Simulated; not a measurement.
# Run report: EuAgGe, single-point calculation

EuAgGe (6 atoms in the cell), computed with DFT PBEsol, scalar-relativistic, plane waves, PAW, spin-polarised.

The structure derives from a Materials Project entry. Figures and captions count atoms from 1; the log counts them from 0 in places.

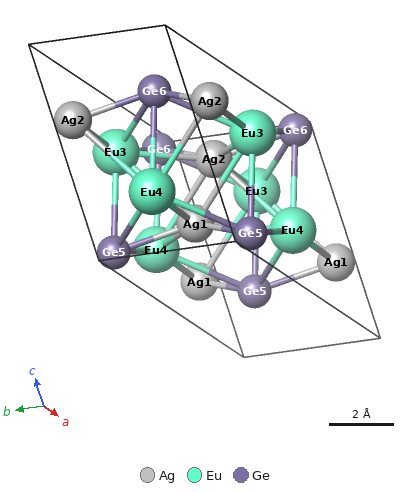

**Figure 1.** The input geometry (ball-and-stick view of the cell 2 times as large as that of the calculation, set on its symmetry axes, seen at an oblique angle; atoms are numbered from 1 in the order of the input). An atom can appear more than once, as a periodic image.

Input file:
```yaml
crystal:
  lattice:
    - [5.43697744, -2.34927514, 0.0]
    - [5.43697744, 2.34927514, 0.0]
    - [-5.2744021, 0.0, 5.56365792]
  atoms:
    - { symbol: Ag, position: [0.826341, 0.826341, 0.272825] }
    - { symbol: Ag, position: [0.173659, 0.173659, 0.727175] }
    - { symbol: Eu, position: [0.462146, 0.462146, 0.707793], spin: 7.0 }
    - { symbol: Eu, position: [0.537854, 0.537854, 0.292207], spin: 7.0 }
    - { symbol: Ge, position: [0.155176, 0.155176, 0.10727] }
    - { symbol: Ge, position: [0.844824, 0.844824, 0.89273] }
basis:
  ecutwfc: 420
kpoints:
  mp_grid: { grid: [4, 4, 4] }
hamiltonian:
  xc: pbesol
scf:
  occupations: { method: gaussian, width: 0.1 }
  lower_state_search: "off"
output:
  forces: true
  stress: true
  eigenvalues: true
  populations: true
  hubbard: { sites: [{ species: Eu, l: f }] }
magnetization:
  spin_polarized: true
```

Run on 8 threads of AMD EPYC (Zen 3), 24 GiB of memory available, shared host.

Command:
```bash
dft run input.yaml --threads 8 --pin off --max-ram 14336MiB --backend cpu --events-out ev --progress --plain --runs-dir out
```

The program's output:
```
Eu: projections on atomic orbitals take those of the free atom [Kr 4d10] 4f7 5s2 5p6 5d0 6s2, of charge +0.00 (hamiltonian.pseudopotentials.projection_atoms); the dataset's partial waves leave at most 1.0e-3 of an orbital's norm unspanned inside its sphere
Engine: dft, x86_64-unknown-linux-gnu
Pseudopotentials: kind: paw
Pseudopotential: Ag, paw, valence charge 19, recommended cutoff 420 eV (normal), Ag.paw
Pseudopotential: Eu, paw, valence charge 17, recommended cutoff 420 eV (normal), Eu.paw
Pseudopotential: Ge, paw, valence charge 14, recommended cutoff 420 eV (normal), Ge.paw
Functional definition: PBEsol
  exchange = pbesol_x
  correlation = pbesol_c
Crystal: 6 atoms, lattice volume = 142.129 Å³
Basis set: ecut = 420 eV, 2743 PW (Γ), exchange–correlation on 80×80×108 points (8 copies of the dense FFT grid, shifted against one another)
Bands: 69, of which v1, the nominal top of the filled ones, is band 50 counted from 1 (49 counted from 0)
Symmetry: 4 space group operations
Space group: C2/m (ITA 12), of the structure as read, at distance tolerance 5.2e-5 Å
Magnetic group: BNS 12.58 (UNI 65), of the structure as read, at distance tolerance 5.2e-5 Å
k-points: 24 of 64
Non-local potential: Ag, projectors of the file, l = 0: 3, l = 1: 2, l = 2: 2, l = 3: 1
Non-local potential: Eu, projectors of the file, l = 0: 3, l = 1: 2, l = 2: 2, l = 3: 3
Non-local potential: Ge, projectors of the file, l = 0: 2, l = 1: 2, l = 2: 3, l = 3: 1
PAW form: soft (Blöchl's): semilocal exchange-correlation on the pseudo side does not see the compensation charge
PAW frozen core: Ag, regenerated for the run's functional, and the local potential with it (the file was generated under x = pbe(κ = 0.804, μ = 0.2195149727645171), c = pbe(β = 0.06672455060314922))
PAW frozen core: Eu, regenerated for the run's functional, and the local potential with it (the file was generated under x = pbe(κ = 0.804, μ = 0.2195149727645171), c = pbe(β = 0.06672455060314922))
PAW frozen core: Ge, regenerated for the run's functional, and the local potential with it (the file was generated under x = pbe(κ = 0.804, μ = 0.2195149727645171), c = pbe(β = 0.06672455060314922))
PAW one-centre angular grid: Ag, 590 points (default); XC on 64 Gauss nodes
PAW one-centre angular grid: Eu, 590 points (default); XC on 64 Gauss nodes
PAW one-centre angular grid: Ge, 590 points (default); XC on 64 Gauss nodes
Initial density: superposition of atomic densities (chi_scale 0.1, normalization cell)
Starting moments: Σ|m| = 14 μB on 2 of 6 sites
Initial wavefunctions: pseudopotential atomic-orbital guess
Functional: x = pbesol(κ = 0.804, μ = 0.12345679012345678), c = pbesol(β = 0.046)
SCF iter   1: F=—  HF=-40881.573831 eV  |F-HF|=—  |Δ(HF+E_count)|=         —  Δρ=2.46e-1 (↑2.46e-1 ↓1.83e-1)  dr2=1.88e1  dr2_m=5.79e1  M=14.884 μB ∫|m|=15.204 μB  β_m=1.00  ethr=3.10e-3  ⟨swp⟩=5.9  Hψ=10532  notcnv=0  defer=10
preconditioner: auto → Kerker (q_TF=auto, 2.573 Å⁻¹)  [metal: Δε(μ)=0.015 eV  Ē_g=13.160 eV  σ=0.100 eV  W_gap=0.08  n_scr=42 (ndim 8)  ℏωp=27.9 eV  f_vac=0.000  D(μ)=3.16/eV (n_scr^D=16)]
spin=Collinear: Kerker preconditioning applied to the charge; magnetization (m = ρ↑ − ρ↓) channel mixes plain (no charge-response kernel on spin).
SCF iter   2: F=—  HF=-40866.831844 eV  |F-HF|=—  |Δ(HF+E_count)|=    1.47e1  Δρ=3.18e-2 (↑3.18e-2 ↓2.37e-2)  dr2=2.09e0  dr2_m=7.16e-1  M=14.223 μB ∫|m|=14.441 μB  β_m=1.00  ethr=3.10e-3  ⟨swp⟩=3.5  Hψ=8190  notcnv=0  defer=279
SCF iter   3: F=—  HF=-40872.205858 eV  |F-HF|=—  |Δ(HF+E_count)|=    5.37e0  Δρ=9.07e-3 (↑9.07e-3 ↓7.91e-3)  dr2=4.88e-1  dr2_m=1.09e-2  M=13.958 μB ∫|m|=14.146 μB  β_m=0.30  ethr=2.09e-3  ⟨swp⟩=2.2  Hψ=5313  notcnv=0  defer=283
SCF iter   4: F=—  HF=-40877.725674 eV  |F-HF|=—  |Δ(HF+E_count)|=    5.52e0  Δρ=8.31e-3 (↑8.31e-3 ↓6.63e-3)  dr2=1.15e-1  dr2_m=4.76e-2  M=13.792 μB ∫|m|=13.965 μB  β_m=0.30  ethr=4.88e-4  ⟨swp⟩=3.1  Hψ=6285  notcnv=0  defer=283
SCF iter   5: F=—  HF=-40880.934658 eV  |F-HF|=—  |Δ(HF+E_count)|=    3.21e0  Δρ=6.26e-3 (↑3.63e-3 ↓6.26e-3)  dr2=8.02e-2  dr2_m=1.33e-2  M=13.894 μB ∫|m|=14.052 μB  β_m=1.00  ethr=1.15e-4  ⟨swp⟩=2.1  Hψ=6841  notcnv=0  defer=291
SCF iter   6: F=—  HF=-40882.337907 eV  |F-HF|=—  |Δ(HF+E_count)|=    1.40e0  Δρ=7.46e-3 (↑7.46e-3 ↓2.62e-3)  dr2=5.94e-2  dr2_m=2.91e-2  M=13.655 μB ∫|m|=13.821 μB  β_m=0.30  ethr=8.02e-5  ⟨swp⟩=3.0  Hψ=6250  notcnv=0  defer=290
SCF iter   7: F=—  HF=-40882.869295 eV  |F-HF|=—  |Δ(HF+E_count)|=   5.31e-1  Δρ=9.55e-3 (↑9.55e-3 ↓2.04e-3)  dr2=1.09e-1  dr2_m=3.90e-2  M=13.597 μB ∫|m|=13.764 μB  β_m=0.30  ethr=5.94e-5  ⟨swp⟩=2.6  Hψ=5009  notcnv=0  defer=289
SCF iter   8: F=—  HF=-40883.106057 eV  |F-HF|=—  |Δ(HF+E_count)|=   2.37e-1  Δρ=3.57e-3 (↑3.57e-3 ↓1.33e-3)  dr2=2.40e-2  dr2_m=3.08e-3  M=13.784 μB ∫|m|=13.941 μB  β_m=1.00  ethr=5.94e-5  ⟨swp⟩=2.5  Hψ=5778  notcnv=0  defer=288
SCF iter   9: F=—  HF=-40883.236494 eV  |F-HF|=—  |Δ(HF+E_count)|=   1.30e-1  Δρ=1.88e-3 (↑1.88e-3 ↓7.59e-4)  dr2=6.87e-3  dr2_m=8.24e-4  M=13.756 μB ∫|m|=13.914 μB  β_m=1.00  ethr=2.40e-5  ⟨swp⟩=2.4  Hψ=5264  notcnv=0  defer=285
SCF iter  10: F=—  HF=-40883.290951 eV  |F-HF|=—  |Δ(HF+E_count)|=   5.45e-2  Δρ=1.25e-3 (↑1.25e-3 ↓3.38e-4)  dr2=1.33e-3  dr2_m=7.83e-4  M=13.710 μB ∫|m|=13.871 μB  β_m=0.30  ethr=6.87e-6  ⟨swp⟩=2.3  Hψ=5588  notcnv=0  defer=285
Mixer restart at iter 10: flushing history
spin-set hold released at iteration 10 (site moments contracting): the magnetisation degrees of freedom join the quasi-Newton model from the next iteration; the mixer history was flushed
SCF iter  11: F=—  HF=-40883.316161 eV  |F-HF|=—  |Δ(HF+E_count)|=   2.52e-2  Δρ=1.87e-3 (↑1.87e-3 ↓3.88e-4)  dr2=6.49e-3  dr2_m=8.45e-4  M=13.757 μB ∫|m|=13.915 μB  β_m=0.65  ethr=1.33e-6  ⟨swp⟩=2.1  Hψ=5224  notcnv=0  defer=284
SCF iter  12: F=—  HF=-40883.341756 eV  |F-HF|=—  |Δ(HF+E_count)|=   2.56e-2  Δρ=7.04e-3 (↑7.04e-3 ↓6.24e-4)  dr2=6.19e-2  dr2_m=1.79e-2  M=13.622 μB ∫|m|=13.786 μB  β_m=0.53  ethr=1.33e-6  ⟨swp⟩=2.6  Hψ=5824  notcnv=0  defer=284
SCF iter  13: F=—  HF=-40883.341086 eV  |F-HF|=—  |Δ(HF+E_count)|=   6.70e-4  Δρ=8.96e-4 (↑8.96e-4 ↓2.13e-4)  dr2=6.79e-4  dr2_m=3.89e-4  M=13.712 μB ∫|m|=13.872 μB  β_m=0.76  ethr=1.33e-6  ⟨swp⟩=2.1  Hψ=5638  notcnv=0  defer=284
SCF iter  14: F=—  HF=-40883.341103 eV  |F-HF|=—  |Δ(HF+E_count)|=   1.76e-5  Δρ=5.28e-4 (↑5.28e-4 ↓4.75e-5)  dr2=3.66e-4  dr2_m=9.88e-5  M=13.714 μB ∫|m|=13.873 μB  β_m=0.88  ethr=6.79e-7  ⟨swp⟩=1.1  Hψ=3033  notcnv=0  defer=284
SCF iter  15: F=—  HF=-40883.341074 eV  |F-HF|=—  |Δ(HF+E_count)|=   2.88e-5  Δρ=8.23e-5 (↑8.23e-5 ↓1.03e-5)  dr2=1.20e-5  dr2_m=2.06e-6  M=13.720 μB ∫|m|=13.879 μB  β_m=0.74  ethr=3.66e-7  ⟨swp⟩=1.1  Hψ=3033  notcnv=0  defer=284
SCF iter  16: F=—  HF=-40883.341049 eV  |F-HF|=—  |Δ(HF+E_count)|=   2.58e-5  Δρ=6.20e-6 (↑6.20e-6 ↓5.56e-6)  dr2=3.96e-7  dr2_m=1.19e-8  M=13.721 μB ∫|m|=13.881 μB  β_m=0.87  ethr=1.20e-8  ⟨swp⟩=1.5  Hψ=3234  notcnv=0  defer=284
SCF iter  17: F=—  HF=-40883.341049 eV  |F-HF|=—  |Δ(HF+E_count)|=   3.93e-8  Δρ=1.60e-5 (↑1.60e-5 ↓2.91e-6)  dr2=5.15e-7  dr2_m=6.66e-8  M=13.721 μB ∫|m|=13.881 μB  β_m=0.87  ethr=3.96e-10  ⟨swp⟩=2.1  Hψ=5142  notcnv=0  defer=284
SCF iter  18: F=-40883.341049 eV  HF=-40883.341049 eV  |F-HF|=1.42e-8  |Δ(HF+E_count)|=   4.29e-8  Δρ=2.71e-6 (↑2.71e-6 ↓1.12e-6)  dr2=1.54e-8  dr2_m=2.19e-9  M=13.721 μB ∫|m|=13.881 μB  ethr=1.00e-10  ⟨swp⟩=10.8  Hψ=15743  notcnv=0
SCF 1 converged in 18 iterations: F = -40883.341049 eV  dr2 = 1.54e-8
  greatest PAW one-centre occupation: 1.001 electrons in one spin orbital (limit 2), on the Ag atom at site 1 (counted from 0), in its partial waves of l = 0
```

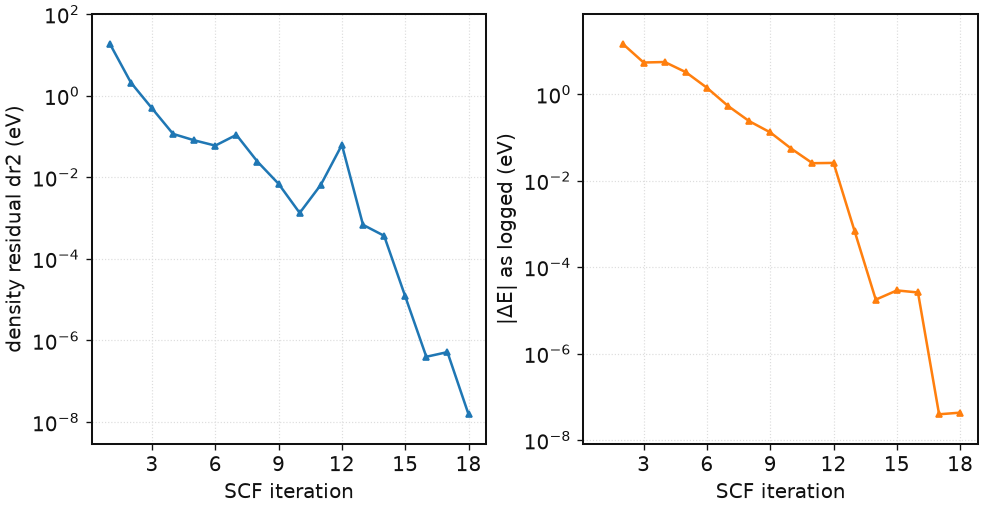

**Figure 2.** Convergence of the self-consistent field: density residual dr2 and size of the energy change against the SCF iteration. The residual falls unevenly and jumps up by a factor of two or more 2 times on the way down.

```
SCF converged after 18 iterations
Magnetization: 13.7212 μB (56.8606 up, 43.1394 down)
Absolute magnetization: 13.8804 μB (∫|ρ↑−ρ↓|, with the PAW one-centre terms)
Spin contamination: 0.1211 ħ² per cell (⟨S²⟩ above its minimum at these occupations)
Per-site moments (μB) at R_I (Å): [(-0.00685035287786193, 1.1178460666539167), (-0.006850352877861004, 1.1178460666539167), (6.718795483534443, 1.3277660727365777), (6.718795483534442, 1.3277660727365779), (-0.020160628371948017, 1.0481573595530103), (-0.020160628371948576, 1.0481573595530103)]
Free energy (F): -40883.341049 eV
Harris-Foulkes:  -40883.341049 eV  (|F-HF|=1.42e-8)
Internal energy: -40883.312391 eV  (E = F + TS)
E sigma→0 (E₀):  -40883.326720 eV
Entropy (-TS):   -0.028657 eV (-4.776 meV/atom)
Fermi energy:    12.241645 eV
--- Per-component energies (eV) ---
  E_band       = -829.544697
  E_kinetic    = 1983.006801
  E_local      = -13706.549073  (includes V_loc(G=0)·N_el)
  E_nonlocal   = 1941.036236
  E_hartree    = 5921.165305
  E_xc         = -871.652908
  E_vxc        = -1006.026656  (∫ρ·V_xc dr)
  E_paw        = -24192.764236  (= ΣΔE_a)
  E_vpaw       = -1883.343185  (= ΣTr[D̂ρ^β])
  E_aug_tail   = 0.001155  (compensation charges beyond the density's cutoff)
  E_ewald      = -11961.210684
  E_core_change = 3.655013  (= ΣΔE_core)
  E_smearing   = -0.028657  (= −TS)
  E_closure    = -0.000000  (closes the sum)
  Σ components = -40883.341049   (vs F -40883.341049, Δ=0.00e0)
--- Forces (eV/Å), atoms counted from 1 ---
  atom   1  Ag     0.02449146     0.00000000    -0.01174748
  atom   2  Ag    -0.02449146     0.00000000     0.01174748
  atom   3  Eu     0.09977260     0.00000000     0.03168106
  atom   4  Eu    -0.09977260     0.00000000    -0.03168106
  atom   5  Ge     0.10386781     0.00000000    -0.00502354
  atom   6  Ge    -0.10386781     0.00000000     0.00502354
  max |Σ_I F_I| component: 0.00e0 eV/Å
--- Stress (GPa, compression-positive) ---
       -4.097664       0.000000      -0.346605
        0.000000      -5.279429      -0.000000
       -0.346605      -0.000000      -4.498957
  P = ⅓ Tr σ = -4.6253 GPa (-46.253 kbar)
--- Band table (eV; the first three rows and the last of 48) ---
  k-point 0 ↑: bands = ["-79.8946", "-79.8917", "-43.4103", "-43.4045", "-43.4010", "-43.3896", "-43.3450", "-43.3255", "-28.9827", "-28.9643", "-11.9755", "-11.9053", "-11.8999", "-11.8566", "-11.8566", "-11.8457", "-11.8436", "-11.8350", "-11.8300", "-11.7988", "-7.8650", "-7.7840", "-7.7013", "-7.6794", "-7.6700", "-7.6138", "2.3726", "4.7691", "7.0969", "7.1418", "7.3325", "7.3776", "7.5503", "7.5847", "7.7350", "7.7674", "7.8413", "8.2755", "8.6705", "10.3963", "10.5899", "10.8916", "11.4519", "11.7752", "11.7825", "11.9207", "11.9401", "11.9437", "11.9490", "11.9595", "11.9715", "11.9765", "11.9915", "11.9991", "12.0242", "12.0357", "12.0435", "12.3869", "13.1372", "13.1915", "14.8500", "14.9012", "15.5557", "15.6927", "16.0698", "16.4350", "17.2186", "17.6063", "17.6083"]
  k-point 1 ↑: bands = ["-79.8946", "-79.8917", "-43.4104", "-43.4047", "-43.4009", "-43.3896", "-43.3447", "-43.3258", "-28.9806", "-28.9663", "-11.9754", "-11.9059", "-11.8998", "-11.8565", "-11.8564", "-11.8457", "-11.8436", "-11.8348", "-11.8300", "-11.7989", "-7.8375", "-7.7812", "-7.7054", "-7.6889", "-7.6616", "-7.6510", "2.5255", "4.7619", "7.0347", "7.1280", "7.2384", "7.3495", "7.4561", "7.5885", "7.7062", "7.8672", "7.9500", "8.1229", "8.7793", "9.8386", "10.7843", "11.2801", "11.4557", "11.6346", "11.8545", "11.9192", "11.9241", "11.9414", "11.9587", "11.9655", "11.9720", "11.9978", "12.0048", "12.0144", "12.0313", "12.1278", "12.1451", "12.3248", "12.9590", "14.0655", "14.4419", "14.5726", "14.8663", "15.3017", "15.5931", "16.7740", "17.0730", "17.6482", "17.8697"]
  k-point 2 ↑: bands = ["-79.8946", "-79.8917", "-43.4104", "-43.4048", "-43.4007", "-43.3896", "-43.3444", "-43.3261", "-28.9777", "-28.9691", "-11.9753", "-11.9064", "-11.8997", "-11.8564", "-11.8562", "-11.8457", "-11.8435", "-11.8346", "-11.8299", "-11.7991", "-7.8061", "-7.7451", "-7.7329", "-7.7019", "-7.6945", "-7.6571", "2.6951", "4.7432", "7.0495", "7.0600", "7.0979", "7.4258", "7.4406", "7.4872", "7.6132", "7.8904", "7.9277", "8.1848", "9.0349", "9.3823", "11.0771", "11.1968", "11.2806", "11.7468", "11.8884", "11.8904", "11.9190", "11.9295", "11.9628", "11.9798", "11.9858", "11.9880", "12.0097", "12.0155", "12.0833", "12.1639", "12.2118", "12.6345", "12.9437", "13.9139", "13.9528", "14.8453", "15.1102", "15.1660", "15.5241", "16.4944", "16.6665", "17.4897", "17.8923"]
  k-point 23 ↓: bands = ["-79.8992", "-79.8963", "-43.4160", "-43.4097", "-43.4062", "-43.3947", "-43.3491", "-43.3302", "-25.9614", "-25.9582", "-11.9818", "-11.9119", "-11.9062", "-11.8623", "-11.8592", "-11.8503", "-11.8500", "-11.8386", "-11.8350", "-11.8026", "-5.5848", "-5.5836", "-5.4846", "-5.4585", "-5.4449", "-5.4116", "2.9068", "4.2936", "7.1380", "7.1710", "7.3086", "7.3963", "7.4558", "7.4883", "7.5784", "7.7518", "7.8434", "7.9358", "9.9465", "10.4088", "11.0926", "11.3686", "12.3917", "12.5489", "13.1630", "13.8568", "14.7877", "14.8356", "15.4235", "15.5275", "16.0036", "16.2504", "16.2796", "16.4240", "16.4661", "16.5051", "16.5968", "16.6052", "16.6330", "16.6717", "16.6788", "16.7017", "16.7834", "16.8840", "16.8843", "17.2915", "17.5585", "17.6421", "18.4535"]
--- Löwdin populations: 6 sites ---
  site symbol       q [e]    m [muB]
     0     Ag     18.4366    -0.0129
     1     Ag     18.4366    -0.0129
     2     Eu     17.0510     6.9124
     3     Eu     17.0510     6.9124
     4     Ge     14.3770    -0.0448
     5     Ge     14.3770    -0.0448
  spilling = 0.002708 (of n_electrons = 100.000000)
--- Occupation matrices: 2 shells (Löwdin-built; ε = 2.00e-2, provisional) ---
  Eu2 f_4F: site group Cs (m)
  Eu2 f_4F up     Tr n = 6.7697  λ = 0.943 0.955 0.956 0.970 0.976 0.983 0.986  [7× z3 0.14 A'(0.57)]
  Eu2 f_4F dn     Tr n = 0.0287  λ = 0.003 0.003 0.004 0.004 0.004 0.005 0.006  [7× z3 0.14 A'(0.57)]
  Eu3 f_4F: site group Cs (m)
  Eu3 f_4F up     Tr n = 6.7697  λ = 0.943 0.955 0.956 0.970 0.976 0.983 0.986  [7× z3 0.14 A'(0.57)]
  Eu3 f_4F dn     Tr n = 0.0287  λ = 0.003 0.003 0.004 0.004 0.004 0.005 0.006  [7× z3 0.14 A'(0.57)]
  Tr n, λ and their labels are of the run-group-symmetrised matrices; stabiliser: 4 of 8 elements of G0×{1,Θ} (closed), max defect 2.9e-15 at τ = 4.2e-3
```

File populations.tsv:
```
# site	symbol	l	j	q_up	q_dn
# orbitals = lowdin
# n_electrons = 100.000000
# spilling = 0.002708
# projection_atom_Eu: [Kr 4d10] 4f7 5s2 5p6 5d0 6s2
0	Ag	0_4S	-	0.988147	0.987842
0	Ag	0_5S	-	0.365362	0.375455
0	Ag	1_4P	-	2.994965	2.994323
0	Ag	2_4D	-	4.863390	4.867127
1	Ag	0_4S	-	0.988147	0.987842
1	Ag	0_5S	-	0.365362	0.375455
1	Ag	1_4P	-	2.994965	2.994323
1	Ag	2_4D	-	4.863390	4.867127
2	Eu	0_5S	-	0.974641	0.978434
2	Eu	0_6S	-	0.259555	0.234629
2	Eu	1_5P	-	2.990280	2.985081
2	Eu	2_5D	-	0.987485	0.842422
2	Eu	3_4F	-	6.769745	0.028749
3	Eu	0_5S	-	0.974641	0.978434
3	Eu	0_6S	-	0.259555	0.234629
3	Eu	1_5P	-	2.990280	2.985081
3	Eu	2_5D	-	0.987485	0.842422
3	Eu	3_4F	-	6.769745	0.028749
4	Ge	0_4S	-	0.707881	0.718483
4	Ge	1_4P	-	1.459481	1.493767
4	Ge	2_3D	-	4.998733	4.998643
5	Ge	0_4S	-	0.707881	0.718483
5	Ge	1_4P	-	1.459481	1.493767
5	Ge	2_3D	-	4.998733	4.998643
```

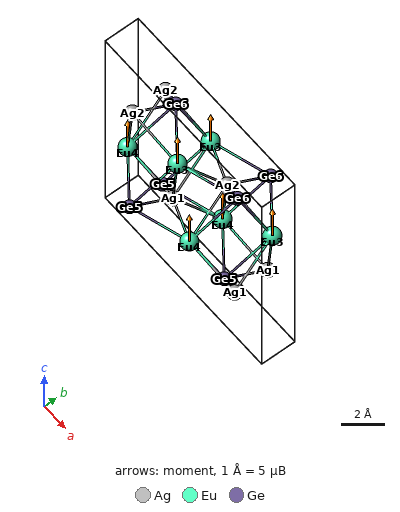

**Figure 3.** Magnetic moments of the sites as orange arrows (ball-and-stick view of the cell 2 times as large as that of the calculation, set on its symmetry axes, seen slightly off an axis; atoms are numbered from 1 in the order of the input); small moments hardly show. The run is collinear, so the axis drawn is arbitrary. Site moments: Eu3, Eu4 (6.72 μB). They are counted near the atoms and needn't add up to the moment of the cell.

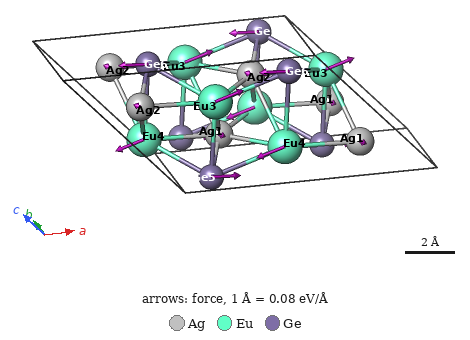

**Figure 4.** Forces on the atoms as pink arrows (ball-and-stick view of the cell 2 times as large as that of the calculation, set on its symmetry axes, seen at an oblique angle; atoms are numbered from 1 in the order of the input). The largest act on Eu3, Eu4 (0.10 eV/Å); Ge5, Ge6 (0.10 eV/Å). The geometry is not a stationary point of this energy.

Key numbers:

| quantity | value |
| --- | --- |
| outcome | converged |
| space group (tolerance 0.01 Å) | C2/m (12) |
| electrons treated | 100 |
| free energy | −40883.3410 eV |
| Fermi energy | 12.242 eV |
| gap on the k-point mesh | none (metallic) |
| net moment of the cell | 13.72 μB |
| integrated absolute moment | 13.88 μB |
| pressure | −4.63 GPa |
| largest force (length of the vector) | 0.105 eV/Å |
| wall time | 7.3 s (CPU time 48 s) |
| peak memory | 1 GiB |

Notes:

The electronic state found may not be the lowest one.
